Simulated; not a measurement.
## Na₂PdH₄: single-point calculation

Na₂PdH₄ (I4/mmm, 7 atoms in the cell), computed with DFT LDA, scalar-relativistic, plane waves, PAW, no spin polarisation.

The structure derives from a Materials Project entry.

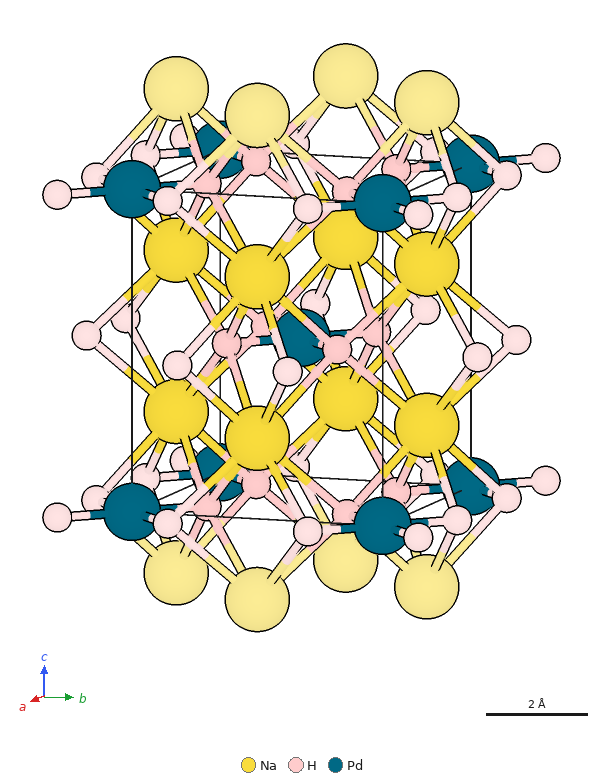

Fig. 1: The input geometry (ball-and-stick view of the cell 2 times as large as that of the calculation, set on its symmetry axes, seen slightly off an axis; neighbours outside the cell are drawn fainter). An atom can appear more than once, as a periodic image.

### Input file
```yaml
crystal:
  lattice:
    - [-2.63693706, 2.63693706, 3.24321696]
    - [2.63693706, -2.63693706, 3.24321696]
    - [2.63693706, 2.63693706, -3.24321696]
  atoms:
    - { symbol: Na, position: [0.75, 0.25, 0.5] }
    - { symbol: Na, position: [0.25, 0.75, 0.5] }
    - { symbol: H, position: [0.22018335, 0.22018335, 0.44036671] }
    - { symbol: H, position: [0.77981664, 0.77981664, 0.55963329] }
    - { symbol: H, position: [0.22018336, 0.77981664, 0.0] }
    - { symbol: H, position: [0.77981664, 0.22018336, 0.0] }
    - { symbol: Pd, position: [0.0, 0.0, 0.0] }
basis:
  ecutwfc: 420
  fft_grid_basis: typed
kpoints:
  mp_grid: { grid: [10, 10, 10] }
hamiltonian:
  xc: lda
  pseudopotentials: { kind: paw }
scf:
  occupations: { method: gaussian, width: 0.05 }
output:
  forces: true
  stress: true
  eigenvalues: true
  bader: true
  write_density: true
  volumetric_format: npy
```

Hardware: 2 threads of Arm Neoverse N1, 98 GiB of memory available, shared host.

Launch command:
```bash
dft run input.yaml --threads 2 --pin off --max-ram 4096MiB --backend cpu --events-out ev --progress --plain --runs-dir out
```

### The program's output
```
Engine: dft, aarch64-unknown-linux-gnu
Pseudopotentials: kind: paw
Pseudopotential: Na, paw, valence charge 9, recommended cutoff 420 eV (normal), Na.paw
Pseudopotential: H, paw, valence charge 1, recommended cutoff 420 eV (normal), H.paw
Pseudopotential: Pd, paw, valence charge 18, recommended cutoff 420 eV (normal), Pd.paw
Functional definition: SPW92
  exchange = slater_x
  correlation = pw_c
Crystal: 7 atoms, lattice volume = 90.206 Å³
Basis set: ecut = 420 eV, 1771 PW (Γ)
Bands: 27, of which v1, the nominal top of the filled ones, is band 20 counted from 1 (19 counted from 0)
Symmetry: 16 space group operations
Space group: I4/mmm (ITA 139), of the structure as read, at distance tolerance 4.5e-5 Å
k-points: 102 of 1000
Non-local potential: Na, projectors of the file, l = 0: 3, l = 1: 2, l = 2: 1
Non-local potential: H, projectors of the file, l = 0: 2, l = 1: 1
Non-local potential: Pd, projectors of the file, l = 0: 2, l = 1: 2, l = 2: 2, l = 3: 1
PAW form: soft (Blöchl's): semilocal exchange-correlation on the pseudo side does not see the compensation charge
PAW frozen core: Na, regenerated for the run's functional, and the local potential with it (the file was generated under x = pbe(κ = 0.804, μ = 0.2195149727645171), c = pbe(β = 0.06672455060314922))
PAW frozen core: Pd, regenerated for the run's functional, and the local potential with it (the file was generated under x = pbe(κ = 0.804, μ = 0.2195149727645171), c = pbe(β = 0.06672455060314922))
PAW one-centre angular grid: Na, 110 points (default); XC on 64 Gauss nodes
PAW one-centre angular grid: H, 110 points (default); XC on 64 Gauss nodes
PAW one-centre angular grid: Pd, 590 points (default); XC on 64 Gauss nodes
Initial density: superposition of atomic densities (neutral atoms: chi_scale 0, normalization atom), corrected by the library's trained network
Initial wavefunctions: pseudopotential atomic-orbital guess
Functional: x = slater, c = lda
SCF iter   1: F=—  HF=-9842.199044 eV  |F-HF|=—  |Δ(HF+E_count)|=         —  Δρ=1.11e-2  dr2=7.20e-2  ethr=1.77e-3  ⟨swp⟩=6.0  Hψ=12123  notcnv=0  defer=27
preconditioner: auto → none  [insulator: Δε(μ)=2.033 eV  Ē_g=17.683 eV  σ=0.050 eV  W_gap=1.00  n_scr=14 (ndim 8)  ℏωp=20.7 eV  f_vac=0.105  D(μ)=0.00/eV (n_scr^D=0)  ε∞_Penn≈2.4]
SCF iter   2: F=—  HF=-9842.170985 eV  |F-HF|=—  |Δ(HF+E_count)|=   2.81e-2  Δρ=3.75e-3  dr2=8.93e-3  ethr=1.80e-4  ⟨swp⟩=3.0  Hψ=5993  notcnv=0  defer=207
SCF iter   3: F=—  HF=-9842.171385 eV  |F-HF|=—  |Δ(HF+E_count)|=   4.00e-4  Δρ=3.56e-3  dr2=1.56e-2  ethr=2.23e-5  ⟨swp⟩=2.0  Hψ=4758  notcnv=0  defer=111
automatic band count: iteration 3 solves 26 bands in place of 27: the levels show a gap, and the empty bands left out lie too high to hold charge; the band table lists the bands solved (type scf.n_extra_bands for more)
SCF iter   4: F=—  HF=-9842.168207 eV  |F-HF|=—  |Δ(HF+E_count)|=   3.18e-3  Δρ=4.88e-4  dr2=7.79e-5  ethr=2.23e-5  ⟨swp⟩=2.0  Hψ=3642  notcnv=0  defer=111
SCF iter   5: F=—  HF=-9842.168176 eV  |F-HF|=—  |Δ(HF+E_count)|=   3.07e-5  Δρ=1.01e-4  dr2=2.55e-6  ethr=1.95e-7  ⟨swp⟩=2.0  Hψ=4230  notcnv=0  defer=114
SCF iter   6: F=-9842.168176 eV  HF=-9842.168176 eV  |F-HF|=9.22e-10  |Δ(HF+E_count)|=   6.68e-8  Δρ=6.93e-6  dr2=3.00e-8  ethr=2.50e-10  ⟨swp⟩=6.3  Hψ=11755  notcnv=0
SCF 1 converged in 6 iterations: F = -9842.168176 eV  dr2 = 3.00e-8
  greatest PAW one-centre occupation: 0.999 electrons in one spin orbital (limit 2), on the Na atom at site 1 (counted from 0), in its partial waves of l = 0
SCF converged after 6 iterations
Free energy (F): -9842.168176 eV
Harris-Foulkes:  -9842.168176 eV  (|F-HF|=9.22e-10)
Internal energy: -9842.168176 eV  (E = F + TS)
E sigma→0 (E₀):  -9842.168176 eV
Fermi energy:    3.417345 eV
--- Per-component energies (eV) ---
  E_band       = -852.910676
  E_kinetic    = 808.183382
  E_local      = -6000.849813  (includes V_loc(G=0)·N_el)
  E_nonlocal   = 458.816633
  E_hartree    = 2325.909363
  E_xc         = -279.443213
  E_vxc        = -356.906718  (∫ρ·V_xc dr)
  E_paw        = -4113.050252  (= ΣΔE_a)
  E_vpaw       = -413.974682  (= ΣTr[D̂ρ^β])
  E_aug_tail   = -0.004424  (compensation charges beyond the density's cutoff)
  E_ewald      = -3042.692366
  E_core_change = 0.962514  (= ΣΔE_core)
  E_smearing   = -0.000000  (= −TS)
  E_closure    = 0.000000  (closes the sum)
  Σ components = -9842.168176   (vs F -9842.168176, Δ=0.00e0)
--- Forces (eV/Å), atoms counted from 1 ---
  atom   1  Na    -0.00000000    -0.00000000     0.00000000
  atom   2  Na     0.00000000    -0.00000000     0.00000000
  atom   3  H     -0.04878657    -0.04878657     0.00000000
  atom   4  H      0.04878657     0.04878657     0.00000000
  atom   5  H      0.04878657    -0.04878657    -0.00000000
  atom   6  H     -0.04878657     0.04878657    -0.00000000
  atom   7  Pd    -0.00000000     0.00000000     0.00000000
  max |Σ_I F_I| component: 6.94e-18 eV/Å
--- Stress (GPa, compression-positive) ---
       -1.995932       0.000000       0.000000
        0.000000      -1.995932       0.000000
        0.000000      -0.000000      -1.253246
  P = ⅓ Tr σ = -1.7484 GPa (-17.484 kbar)
--- Band table (eV; the first three rows and the last of 102) ---
  k-point 0: bands = ["-80.4708", "-47.0348", "-47.0286", "-46.4634", "-46.4634", "-45.8494", "-19.5858", "-19.5492", "-19.5492", "-19.5389", "-19.5389", "-19.5095", "-2.9114", "-1.7684", "0.9206", "1.3097", "1.3097", "1.5079", "2.0090", "2.0090", "7.9256", "9.0047", "9.6061", "9.8931", "10.6395", "10.6395"]
  k-point 1: bands = ["-80.4708", "-47.0348", "-47.0286", "-46.4634", "-46.4633", "-45.8494", "-19.5862", "-19.5494", "-19.5472", "-19.5414", "-19.5388", "-19.5094", "-2.8263", "-1.7805", "0.9247", "1.2999", "1.3142", "1.3267", "1.9687", "2.1299", "7.5617", "8.5156", "9.8072", "10.0584", "10.3669", "10.7987"]
  k-point 2: bands = ["-80.4708", "-47.0348", "-47.0288", "-46.4634", "-46.4632", "-45.8494", "-19.5871", "-19.5498", "-19.5478", "-19.5420", "-19.5384", "-19.5090", "-2.5846", "-1.8111", "0.9394", "0.9830", "1.2741", "1.3727", "1.8620", "2.2368", "6.7776", "7.7780", "9.8913", "10.2251", "10.5300", "11.0082"]
  k-point 101: bands = ["-80.4708", "-47.0333", "-47.0302", "-46.4635", "-46.4635", "-45.8493", "-19.5950", "-19.5608", "-19.5608", "-19.5304", "-19.5304", "-19.5062", "-1.9474", "-1.5861", "0.7569", "1.1084", "1.1084", "1.5013", "1.5013", "2.3720", "4.4621", "6.6775", "7.9068", "8.8775", "12.7924", "12.7924"]
--- Bader charges: 7 sites ---
  site symbol  charge [e]  shift [e]
     0     Na      0.8168     0.0000
     1     Na      0.8168     0.0000
     2      H     -0.3330     0.0012
     3      H     -0.3329     0.0012
     4      H     -0.3329     0.0011
     5      H     -0.3329     0.0011
     6     Pd     -0.3018     0.0046
  estimated error of the sums over rays = 5.1e-4 e
```

### Results in brief

| quantity | value |
| --- | --- |
| outcome | converged |
| space group (tolerance 0.01 Å) | I4/mmm (139) |
| electrons treated | 40 |
| free energy | −9842.1682 eV |
| Fermi energy | 3.417 eV |
| gap on the k-point mesh | 2.09 eV |
| pressure | −1.75 GPa |
| largest force (length of the vector) | 0.069 eV/Å |
| wall time | 55 s (CPU time 1.7 min) |
| peak memory | 0.44 GiB |
